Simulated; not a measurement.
Al$_{4}$Ga$_{4}$AgN$_{8}$ (charge +1): geometry relaxation (part 1 of 3)

Al$_{4}$Ga$_{4}$AgN$_{8}$ (defect cell, 17 atoms in the cell, total charge +1), computed with DFT PBE, scalar-relativistic, plane waves, PAW, no spin polarisation.

The structure derives from a Materials Project entry. It belongs to a series of runs on one base structure; here: Ag interstitial, charge +1, atoms relaxed.

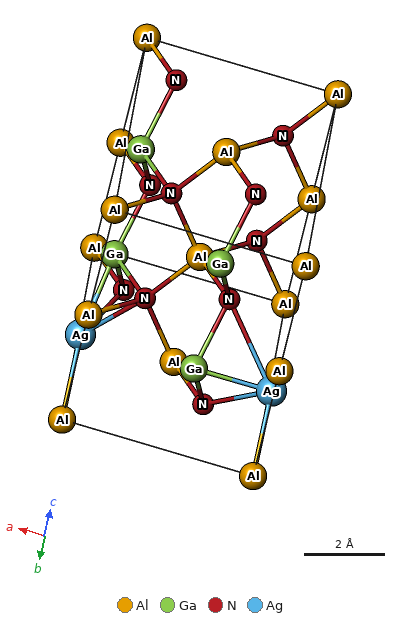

Figure 1. The structure as given in the input (ball-and-stick view of the cell of the calculation, seen at an oblique angle).

**Input file**
```yaml
crystal:
  lattice:
    - [1.5861104024, -2.7472238034, 5.1427755738]
    - [1.5861104024, -2.7472238034, -5.1427755738]
    - [3.1722208049, 5.4944476068, 0.0]
  atoms:
    - { symbol: Al, position: [0.9996476936, 0.0003523064, 0.5] }
    - { symbol: Al, position: [0.4996476936, 0.5003523064, 0.5] }
    - { symbol: Al, position: [0.9996476936, 0.0003523064, 0.0] }
    - { symbol: Al, position: [0.4996476936, 0.5003523064, 0.0] }
    - { symbol: Ga, position: [0.9153021889, 0.4180311444, 0.3333333333] }
    - { symbol: Ga, position: [0.4153021889, 0.9180311444, 0.3333333333] }
    - { symbol: Ga, position: [0.9153021889, 0.4180311444, 0.8333333333] }
    - { symbol: Ga, position: [0.4153021889, 0.9180311444, 0.8333333333] }
    - { symbol: "N", position: [0.7224983818, 0.6108349515, 0.3333333333] }
    - { symbol: "N", position: [0.2224983818, 0.1108349515, 0.3333333333] }
    - { symbol: "N", position: [0.7224983818, 0.6108349515, 0.8333333333] }
    - { symbol: "N", position: [0.2224983818, 0.1108349515, 0.8333333333] }
    - { symbol: "N", position: [0.814085074, 0.185914926, 0.5] }
    - { symbol: "N", position: [0.314085074, 0.685914926, 0.5] }
    - { symbol: "N", position: [0.814085074, 0.185914926, 0.0] }
    - { symbol: "N", position: [0.314085074, 0.685914926, 0.0] }
    - { symbol: Ag, position: [0.9975498359, 0.6913519614, 0.1526621939] }
total_charge: 1
basis:
  ecutwfc: 420
  xc_grid: 2
kpoints:
  mp_grid: { grid: [2, 2, 2], shift: [0.5, 0.5, 0.5] }
hamiltonian:
  xc: pbe
scf:
  occupations: { method: gaussian, width: 0.02 }
output:
  forces: true
  stress: false
  eigenvalues: true
relax:
  adjacent_minimum: "off"
  f_tol: 0.02
  max_steps: 60
```

Launch command:
```bash
dft run input.yaml --threads 4 --pin off --max-ram 10240MiB --backend cpu --events-out ev --progress --plain --runs-dir out
```

**What the program printed**
```
Engine: dft, aarch64-unknown-linux-gnu
Pseudopotentials: kind: paw
Pseudopotential: Al, paw, valence charge 3, recommended cutoff 420 eV (normal), Al.paw
Pseudopotential: Ga, paw, valence charge 13, recommended cutoff 420 eV (normal), Ga.paw
Pseudopotential: N, paw, valence charge 5, recommended cutoff 420 eV (normal), N.paw
Pseudopotential: Ag, paw, valence charge 19, recommended cutoff 420 eV (normal), Ag.paw
Functional definition: PBE
  parameter kappa = 0.804
  parameter beta = 0.06672455060314922
  exchange = pbe_x(kappa = kappa, mu = beta*pi^2/3)
  correlation = pbe_c(beta = beta)
Crystal: 17 atoms, lattice volume = 179.273 Å³
Basis set: ecut = 420 eV, 3525 PW (Γ), exchange–correlation on 90×90×90 points (8 copies of the dense FFT grid, shifted against one another)
Bands: 78, of which v1, the nominal top of the filled ones, is band 61 counted from 1 (60 counted from 0)
Symmetry: 1 space group operations
Space group: P1 (ITA 1), of the structure as read, at distance tolerance 5.6e-5 Å
k-points: 4 of 8 (time reversal used)
Non-local potential: Al, projectors of the file, l = 0: 2, l = 1: 2, l = 2: 1
Non-local potential: Ga, projectors of the file, l = 0: 2, l = 1: 2, l = 2: 3, l = 3: 1
Non-local potential: N, projectors of the file, l = 0: 2, l = 1: 2, l = 2: 1
Non-local potential: Ag, projectors of the file, l = 0: 3, l = 1: 2, l = 2: 2, l = 3: 1
PAW form: soft (Blöchl's): semilocal exchange-correlation on the pseudo side does not see the compensation charge
PAW one-centre angular grid: Al, 110 points (default); XC on 64 Gauss nodes
PAW one-centre angular grid: Ga, 590 points (default); XC on 64 Gauss nodes
PAW one-centre angular grid: N, 110 points (default); XC on 64 Gauss nodes
PAW one-centre angular grid: Ag, 590 points (default); XC on 64 Gauss nodes
Initial density: superposition of atomic densities (neutral atoms scaled as one to the charged cell's electrons: chi_scale 0, normalization atom), corrected by the library's trained network
Initial wavefunctions: pseudopotential atomic-orbital guess
Functional: x = pbe(κ = 0.804, μ = 0.2195149727645171), c = pbe(β = 0.06672455060314922)
SCF iter   1: F=—  HF=-27960.473730 eV  |F-HF|=—  |Δ(HF+E_count)|=         —  Δρ=3.41e-2  dr2=2.40e0  ethr=1.77e-3  ⟨swp⟩=6.0  Hψ=1216  notcnv=0  defer=16
preconditioner: auto → Resta (q_TF=auto, 2.559 Å⁻¹)  ε∞=4.4  [insulator: Δε(μ)=3.974 eV  Ē_g=16.069 eV  σ=0.020 eV  W_gap=1.00  n_scr=46 (ndim 8)  ℏωp=29.6 eV  f_vac=0.000  D(μ)=0.00/eV (n_scr^D=0)  ε∞_Penn≈4.4]
SCF iter   2: F=—  HF=-27959.765695 eV  |F-HF|=—  |Δ(HF+E_count)|=   7.08e-1  Δρ=9.51e-3  dr2=3.31e-1  ethr=1.77e-3  ⟨swp⟩=2.2  Hψ=583  notcnv=0  defer=38
SCF iter   3: F=—  HF=-27959.647779 eV  |F-HF|=—  |Δ(HF+E_count)|=   1.18e-1  Δρ=4.20e-3  dr2=5.88e-2  ethr=2.72e-4  ⟨swp⟩=2.2  Hψ=507  notcnv=0  defer=38
SCF iter   4: F=—  HF=-27959.634211 eV  |F-HF|=—  |Δ(HF+E_count)|=   1.36e-2  Δρ=1.86e-3  dr2=6.22e-3  ethr=4.82e-5  ⟨swp⟩=3.0  Hψ=589  notcnv=0  defer=41
SCF iter   5: F=—  HF=-27959.634633 eV  |F-HF|=—  |Δ(HF+E_count)|=   4.21e-4  Δρ=7.00e-4  dr2=1.21e-3  ethr=5.10e-6  ⟨swp⟩=2.0  Hψ=507  notcnv=0  defer=41
SCF iter   6: F=—  HF=-27959.634455 eV  |F-HF|=—  |Δ(HF+E_count)|=   1.78e-4  Δρ=1.50e-4  dr2=5.11e-5  ethr=9.93e-7  ⟨swp⟩=2.0  Hψ=482  notcnv=0  defer=41
SCF iter   7: F=-27959.634468 eV  HF=-27959.634475 eV  |F-HF|=6.54e-6  |Δ(HF+E_count)|=   2.00e-5  Δρ=6.31e-5  dr2=8.15e-6  ethr=8.20e-9  ⟨swp⟩=11.8  Hψ=1661  notcnv=0
SCF 1 converged in 7 iterations: F = -27959.634468 eV  dr2 = 8.15e-6
  greatest PAW one-centre occupation: 1.000 electrons in one spin orbital (limit 2), on the Ag atom at site 16 (counted from 0), in its partial waves of l = 1
relax step   1: F+E_penalty+E_count = -27959.63446806 eV  Δ(F+E_penalty+E_count) = +0.000e0 eV  max|allowed force component| = 7.843e0 eV/Å  Δτ_max = 0.0000 Å  (7 SCF iters, dr2 threshold 1.00e-5 eV, accepted)
Initial density: handed on by an earlier stage of this run
Initial wavefunctions: those handed on with the density
iter 1 solved again at ethr=8.75e-4 eV; its pass at ethr=3.10e-3 eV (dr2=1.07e0 eV) is discarded
SCF iter   1: F=—  HF=-27962.958668 eV  |F-HF|=—  |Δ(HF+E_count)|=         —  Δρ=3.31e-2  dr2=1.08e0  ethr=8.75e-4  ⟨swp⟩=1.0  Hψ=1164  notcnv=0  defer=40
preconditioner: auto → Resta (q_TF=auto, 2.559 Å⁻¹)  ε∞=4.8  [insulator: Δε(μ)=3.465 eV  Ē_g=15.258 eV  σ=0.020 eV  W_gap=1.00  n_scr=46 (ndim 8)  ℏωp=29.6 eV  f_vac=0.000  D(μ)=0.00/eV (n_scr^D=0)  ε∞_Penn≈4.8]
SCF iter   2: F=—  HF=-27962.676722 eV  |F-HF|=—  |Δ(HF+E_count)|=   2.82e-1  Δρ=1.48e-2  dr2=1.90e-1  ethr=8.75e-4  ⟨swp⟩=2.0  Hψ=494  notcnv=0  defer=40
SCF iter   3: F=—  HF=-27962.634101 eV  |F-HF|=—  |Δ(HF+E_count)|=   4.26e-2  Δρ=3.68e-3  dr2=1.76e-2  ethr=1.56e-4  ⟨swp⟩=2.5  Hψ=528  notcnv=0  defer=41
SCF iter   4: F=—  HF=-27962.634155 eV  |F-HF|=—  |Δ(HF+E_count)|=   5.43e-5  Δρ=1.02e-3  dr2=2.59e-3  ethr=1.44e-5  ⟨swp⟩=2.5  Hψ=582  notcnv=0  defer=40
SCF iter   5: F=—  HF=-27962.634422 eV  |F-HF|=—  |Δ(HF+E_count)|=   2.66e-4  Δρ=3.56e-4  dr2=3.10e-4  ethr=2.13e-6  ⟨swp⟩=2.0  Hψ=545  notcnv=0  defer=40
SCF iter   6: F=—  HF=-27962.634350 eV  |F-HF|=—  |Δ(HF+E_count)|=   7.12e-5  Δρ=1.62e-4  dr2=4.94e-5  ethr=8.20e-8  ⟨swp⟩=10.2  Hψ=1590  notcnv=0
SCF iter   7: F=-27962.634340 eV  HF=-27962.634342 eV  |F-HF|=1.44e-6  |Δ(HF+E_count)|=   8.59e-6  Δρ=5.63e-5  dr2=6.56e-6  ethr=4.05e-8  ⟨swp⟩=5.8  Hψ=1063  notcnv=0
SCF 2 converged in 7 iterations: F = -27962.634340 eV  dr2 = 6.56e-6
  greatest PAW one-centre occupation: 1.000 electrons in one spin orbital (limit 2), on the Ag atom at site 16 (counted from 0), in its partial waves of l = 0
relax step   2: F+E_penalty+E_count = -27962.63434029 eV  Δ(F+E_penalty+E_count) = -3.000e0 eV  max|allowed force component| = 1.614e0 eV/Å  Δτ_max = 0.1787 Å  (7 SCF iters, dr2 threshold 1.00e-4 eV, accepted)
iter 1 solved again at ethr=5.09e-4 eV; its pass at ethr=3.10e-3 eV (dr2=6.21e-1 eV) is discarded
SCF iter   1: F=—  HF=-27963.029349 eV  |F-HF|=—  |Δ(HF+E_count)|=         —  Δρ=2.07e-2  dr2=6.22e-1  ethr=5.09e-4  ⟨swp⟩=1.0  Hψ=1158  notcnv=0  defer=42
preconditioner: auto → Resta (q_TF=auto, 2.559 Å⁻¹)  ε∞=4.8  [insulator: Δε(μ)=3.607 eV  Ē_g=15.109 eV  σ=0.020 eV  W_gap=1.00  n_scr=46 (ndim 8)  ℏωp=29.6 eV  f_vac=0.001  D(μ)=0.00/eV (n_scr^D=0)  ε∞_Penn≈4.8]
SCF iter   2: F=—  HF=-27962.869954 eV  |F-HF|=—  |Δ(HF+E_count)|=   1.59e-1  Δρ=9.20e-3  dr2=1.28e-1  ethr=5.09e-4  ⟨swp⟩=2.0  Hψ=370  notcnv=0  defer=42
SCF iter   3: F=—  HF=-27962.839702 eV  |F-HF|=—  |Δ(HF+E_count)|=   3.03e-2  Δρ=1.45e-3  dr2=4.34e-3  ethr=1.05e-4  ⟨swp⟩=3.0  Hψ=530  notcnv=0  defer=42
SCF iter   4: F=—  HF=-27962.840042 eV  |F-HF|=—  |Δ(HF+E_count)|=   3.39e-4  Δρ=5.10e-4  dr2=5.27e-4  ethr=3.55e-6  ⟨swp⟩=2.0  Hψ=538  notcnv=0  defer=42
SCF iter   5: F=—  HF=-27962.839872 eV  |F-HF|=—  |Δ(HF+E_count)|=   1.69e-4  Δρ=2.18e-4  dr2=1.22e-4  ethr=4.32e-7  ⟨swp⟩=2.0  Hψ=510  notcnv=0  defer=42
SCF iter   6: F=-27962.839816 eV  HF=-27962.839826 eV  |F-HF|=9.89e-6  |Δ(HF+E_count)|=   4.63e-5  Δρ=8.56e-5  dr2=2.16e-5  ethr=8.20e-8  ⟨swp⟩=9.8  Hψ=1551  notcnv=0
SCF 3 converged in 6 iterations: F = -27962.839816 eV  dr2 = 2.16e-5
relax step   3: F+E_penalty+E_count = -27962.83981621 eV  Δ(F+E_penalty+E_count) = -2.055e-1 eV  max|allowed force component| = 1.053e0 eV/Å  Δτ_max = 0.1792 Å  (6 SCF iters, dr2 threshold 1.00e-4 eV, accepted)
SCF iter   1: F=—  HF=-27963.043356 eV  |F-HF|=—  |Δ(HF+E_count)|=         —  Δρ=1.01e-2  dr2=1.16e-1  ethr=1.09e-3  ⟨swp⟩=4.0  Hψ=768  notcnv=0  defer=36
preconditioner: auto → Resta (q_TF=auto, 2.559 Å⁻¹)  ε∞=4.8  [insulator: Δε(μ)=3.583 eV  Ē_g=15.176 eV  σ=0.020 eV  W_gap=1.00  n_scr=46 (ndim 8)  ℏωp=29.6 eV  f_vac=0.000  D(μ)=0.00/eV (n_scr^D=0)  ε∞_Penn≈4.8]
SCF iter   2: F=—  HF=-27963.013253 eV  |F-HF|=—  |Δ(HF+E_count)|=   3.01e-2  Δρ=4.30e-3  dr2=2.02e-2  ethr=9.53e-5  ⟨swp⟩=2.5  Hψ=529  notcnv=0  defer=36
SCF iter   3: F=—  HF=-27963.009157 eV  |F-HF|=—  |Δ(HF+E_count)|=   4.10e-3  Δρ=1.33e-3  dr2=2.52e-3  ethr=1.66e-5  ⟨swp⟩=2.0  Hψ=490  notcnv=0  defer=36
SCF iter   4: F=—  HF=-27963.009054 eV  |F-HF|=—  |Δ(HF+E_count)|=   1.02e-4  Δρ=3.69e-4  dr2=2.99e-4  ethr=2.07e-6  ⟨swp⟩=2.0  Hψ=517  notcnv=0  defer=36
SCF iter   5: F=—  HF=-27963.009053 eV  |F-HF|=—  |Δ(HF+E_count)|=   1.29e-6  Δρ=2.05e-4  dr2=7.93e-5  ethr=2.45e-7  ⟨swp⟩=2.0  Hψ=498  notcnv=0  defer=36
SCF iter   6: F=-27963.009026 eV  HF=-27963.009027 eV  |F-HF|=9.13e-7  |Δ(HF+E_count)|=   2.56e-5  Δρ=5.04e-5  dr2=5.77e-6  ethr=5.68e-8  ⟨swp⟩=11.0  Hψ=1422  notcnv=0
SCF 4 converged in 6 iterations: F = -27963.009026 eV  dr2 = 5.77e-6
relax step   4: F+E_penalty+E_count = -27963.00902636 eV  Δ(F+E_penalty+E_count) = -1.692e-1 eV  max|allowed force component| = 1.967e-1 eV/Å  Δτ_max = 0.0657 Å  (6 SCF iters, dr2 threshold 6.93e-5 eV, accepted)
SCF iter   1: F=—  HF=-27963.046317 eV  |F-HF|=—  |Δ(HF+E_count)|=         —  Δρ=9.42e-3  dr2=8.21e-2  ethr=6.43e-4  ⟨swp⟩=4.0  Hψ=759  notcnv=0  defer=39
preconditioner: auto → Resta (q_TF=auto, 2.559 Å⁻¹)  ε∞=4.8  [insulator: Δε(μ)=3.549 eV  Ē_g=15.187 eV  σ=0.020 eV  W_gap=1.00  n_scr=46 (ndim 8)  ℏωp=29.6 eV  f_vac=0.000  D(μ)=0.00/eV (n_scr^D=0)  ε∞_Penn≈4.8]
SCF iter   2: F=—  HF=-27963.023704 eV  |F-HF|=—  |Δ(HF+E_count)|=   2.26e-2  Δρ=4.45e-3  dr2=1.85e-2  ethr=6.73e-5  ⟨swp⟩=2.5  Hψ=595  notcnv=0  defer=39
SCF iter   3: F=—  HF=-27963.019842 eV  |F-HF|=—  |Δ(HF+E_count)|=   3.86e-3  Δρ=7.74e-4  dr2=9.25e-4  ethr=1.51e-5  ⟨swp⟩=2.2  Hψ=527  notcnv=0  defer=39
SCF iter   4: F=—  HF=-27963.020020 eV  |F-HF|=—  |Δ(HF+E_count)|=   1.79e-4  Δρ=3.21e-4  dr2=1.77e-4  ethr=7.58e-7  ⟨swp⟩=2.0  Hψ=501  notcnv=0  defer=39
SCF iter   5: F=—  HF=-27963.020015 eV  |F-HF|=—  |Δ(HF+E_count)|=   4.90e-6  Δρ=1.52e-4  dr2=3.63e-5  ethr=1.45e-7  ⟨swp⟩=2.0  Hψ=465  notcnv=0  defer=39
SCF iter   6: F=—  HF=-27963.020012 eV  |F-HF|=—  |Δ(HF+E_count)|=   3.54e-6  Δρ=3.72e-5  dr2=2.96e-6  ethr=2.98e-8  ⟨swp⟩=2.0  Hψ=501  notcnv=0  defer=39
SCF iter   7: F=-27963.020012 eV  HF=-27963.020012 eV  |F-HF|=1.02e-7  |Δ(HF+E_count)|=   3.61e-8  Δρ=1.29e-5  dr2=3.64e-7  ethr=1.98e-9  ⟨swp⟩=11.0  Hψ=1414  notcnv=0
SCF 5 converged in 7 iterations: F = -27963.020012 eV  dr2 = 3.64e-7
relax step   5: F+E_penalty+E_count = -27963.02001164 eV  Δ(F+E_penalty+E_count) = -1.099e-2 eV  max|allowed force component| = 1.155e-1 eV/Å  Δτ_max = 0.0562 Å  (7 SCF iters, dr2 threshold 2.42e-6 eV, accepted)
SCF iter   1: F=—  HF=-27963.030360 eV  |F-HF|=—  |Δ(HF+E_count)|=         —  Δρ=4.89e-3  dr2=2.09e-2  ethr=1.50e-4  ⟨swp⟩=3.0  Hψ=670  notcnv=0  defer=43
preconditioner: auto → Resta (q_TF=auto, 2.559 Å⁻¹)  ε∞=4.8  [insulator: Δε(μ)=3.520 eV  Ē_g=15.190 eV  σ=0.020 eV  W_gap=1.00  n_scr=46 (ndim 8)  ℏωp=29.6 eV  f_vac=0.001  D(μ)=0.00/eV (n_scr^D=0)  ε∞_Penn≈4.8]
SCF iter   2: F=—  HF=-27963.024442 eV  |F-HF|=—  |Δ(HF+E_count)|=   5.92e-3  Δρ=2.31e-3  dr2=4.68e-3  ethr=1.72e-5  ⟨swp⟩=2.2  Hψ=580  notcnv=0  defer=43
SCF iter   3: F=—  HF=-27963.023455 eV  |F-HF|=—  |Δ(HF+E_count)|=   9.88e-4  Δρ=2.36e-4  dr2=8.20e-5  ethr=3.83e-6  ⟨swp⟩=2.0  Hψ=518  notcnv=0  defer=43
SCF iter   4: F=—  HF=-27963.023593 eV  |F-HF|=—  |Δ(HF+E_count)|=   1.39e-4  Δρ=8.50e-5  dr2=9.54e-6  ethr=6.72e-8  ⟨swp⟩=2.0  Hψ=494  notcnv=0  defer=43
SCF iter   5: F=—  HF=-27963.023585 eV  |F-HF|=—  |Δ(HF+E_count)|=   8.11e-6  Δρ=3.04e-5  dr2=1.75e-6  ethr=7.82e-9  ⟨swp⟩=2.0  Hψ=496  notcnv=0  defer=43
SCF iter   6: F=-27963.023585 eV  HF=-27963.023585 eV  |F-HF|=5.18e-9  |Δ(HF+E_count)|=   3.35e-7  Δρ=9.46e-6  dr2=2.37e-7  ethr=6.83e-10  ⟨swp⟩=11.2  Hψ=1480  notcnv=0
SCF 6 converged in 6 iterations: F = -27963.023585 eV  dr2 = 2.37e-7
relax step   6: F+E_penalty+E_count = -27963.02358502 eV  Δ(F+E_penalty+E_count) = -3.573e-3 eV  max|allowed force component| = 7.237e-2 eV/Å  Δτ_max = 0.0298 Å  (6 SCF iters, dr2 threshold 8.33e-7 eV, accepted)
iter 1 solved again at ethr=7.15e-4 eV; its pass at ethr=3.10e-3 eV (dr2=8.73e-1 eV) is discarded
SCF iter   1: F=—  HF=-27963.408995 eV  |F-HF|=—  |Δ(HF+E_count)|=         —  Δρ=3.09e-2  dr2=8.76e-1  ethr=7.15e-4  ⟨swp⟩=1.0  Hψ=1206  notcnv=0  defer=39
preconditioner: auto → Resta (q_TF=auto, 2.559 Å⁻¹)  ε∞=4.8  [insulator: Δε(μ)=3.337 eV  Ē_g=15.289 eV  σ=0.020 eV  W_gap=1.00  n_scr=46 (ndim 8)  ℏωp=29.6 eV  f_vac=0.003  D(μ)=0.00/eV (n_scr^D=0)  ε∞_Penn≈4.8]
SCF iter   2: F=—  HF=-27963.165749 eV  |F-HF|=—  |Δ(HF+E_count)|=   2.43e-1  Δρ=1.45e-2  dr2=1.95e-1  ethr=7.15e-4  ⟨swp⟩=2.2  Hψ=502  notcnv=0  defer=39
SCF iter   3: F=—  HF=-27963.125128 eV  |F-HF|=—  |Δ(HF+E_count)|=   4.06e-2  Δρ=2.05e-3  dr2=5.37e-3  ethr=1.60e-4  ⟨swp⟩=3.0  Hψ=541  notcnv=0  defer=40
SCF iter   4: F=—  HF=-27963.124229 eV  |F-HF|=—  |Δ(HF+E_count)|=   8.99e-4  Δρ=1.10e-3  dr2=1.73e-3  ethr=4.41e-6  ⟨swp⟩=2.0  Hψ=528  notcnv=0  defer=40
SCF iter   5: F=—  HF=-27963.124225 eV  |F-HF|=—  |Δ(HF+E_count)|=   3.77e-6  Δρ=4.70e-4  dr2=3.55e-4  ethr=1.42e-6  ⟨swp⟩=2.2  Hψ=440  notcnv=0  defer=40
SCF iter   6: F=—  HF=-27963.124226 eV  |F-HF|=—  |Δ(HF+E_count)|=   1.41e-6  Δρ=1.12e-4  dr2=2.63e-5  ethr=2.91e-7  ⟨swp⟩=2.2  Hψ=531  notcnv=0  defer=40
SCF iter   7: F=—  HF=-27963.124226 eV  |F-HF|=—  |Δ(HF+E_count)|=   2.59e-7  Δρ=3.24e-5  dr2=2.08e-6  ethr=2.16e-8  ⟨swp⟩=2.0  Hψ=493  notcnv=0  defer=40
SCF iter   8: F=-27963.124225 eV  HF=-27963.124226 eV  |F-HF|=2.79e-7  |Δ(HF+E_count)|=   4.19e-7  Δρ=1.06e-5  dr2=2.26e-7  ethr=1.48e-9  ⟨swp⟩=11.5  Hψ=1574  notcnv=0
SCF 7 converged in 8 iterations: F = -27963.124225 eV  dr2 = 2.26e-7
relax step   7: F+E_penalty+E_count = -27963.12422530 eV  Δ(F+E_penalty+E_count) = -1.006e-1 eV  max|allowed force component| = 9.246e-1 eV/Å  Δτ_max = 0.1971 Å  (8 SCF iters, dr2 threshold 1.80e-6 eV, accepted)
iter 1 solved again at ethr=7.11e-4 eV; its pass at ethr=3.10e-3 eV (dr2=8.68e-1 eV) is discarded
SCF iter   1: F=—  HF=-27963.771795 eV  |F-HF|=—  |Δ(HF+E_count)|=         —  Δρ=2.98e-2  dr2=8.72e-1  ethr=7.11e-4  ⟨swp⟩=1.0  Hψ=1175  notcnv=0  defer=39
preconditioner: auto → Resta (q_TF=auto, 2.559 Å⁻¹)  ε∞=4.7  [insulator: Δε(μ)=3.254 eV  Ē_g=15.315 eV  σ=0.020 eV  W_gap=1.00  n_scr=46 (ndim 8)  ℏωp=29.6 eV  f_vac=0.006  D(μ)=0.00/eV (n_scr^D=0)  ε∞_Penn≈4.7]
SCF iter   2: F=—  HF=-27963.525371 eV  |F-HF|=—  |Δ(HF+E_count)|=   2.46e-1  Δρ=1.38e-2  dr2=1.85e-1  ethr=7.11e-4  ⟨swp⟩=2.0  Hψ=496  notcnv=0  defer=39
SCF iter   3: F=—  HF=-27963.484469 eV  |F-HF|=—  |Δ(HF+E_count)|=   4.09e-2  Δρ=2.55e-3  dr2=9.86e-3  ethr=1.52e-4  ⟨swp⟩=2.8  Hψ=530  notcnv=0  defer=41
SCF iter   4: F=—  HF=-27963.482434 eV  |F-HF|=—  |Δ(HF+E_count)|=   2.03e-3  Δρ=1.12e-3  dr2=2.08e-3  ethr=8.08e-6  ⟨swp⟩=2.0  Hψ=567  notcnv=0  defer=41
SCF iter   5: F=—  HF=-27963.482740 eV  |F-HF|=—  |Δ(HF+E_count)|=   3.06e-4  Δρ=2.99e-4  dr2=2.01e-4  ethr=1.71e-6  ⟨swp⟩=2.0  Hψ=509  notcnv=0  defer=41
SCF iter   6: F=-27963.482691 eV  HF=-27963.482700 eV  |F-HF|=8.86e-6  |Δ(HF+E_count)|=   4.02e-5  Δρ=8.87e-5  dr2=2.22e-5  ethr=8.20e-8  ⟨swp⟩=9.8  Hψ=1606  notcnv=0
SCF 8 converged in 6 iterations: F = -27963.482691 eV  dr2 = 2.22e-5
```

Timing: a run of the PBE relaxation behind this (17 atoms in its input) needed 32 s of wall time on 4 threads of Arm Neoverse V1, with a peak memory of 0.6 GiB. The host was shared with other jobs. The program was a development build.
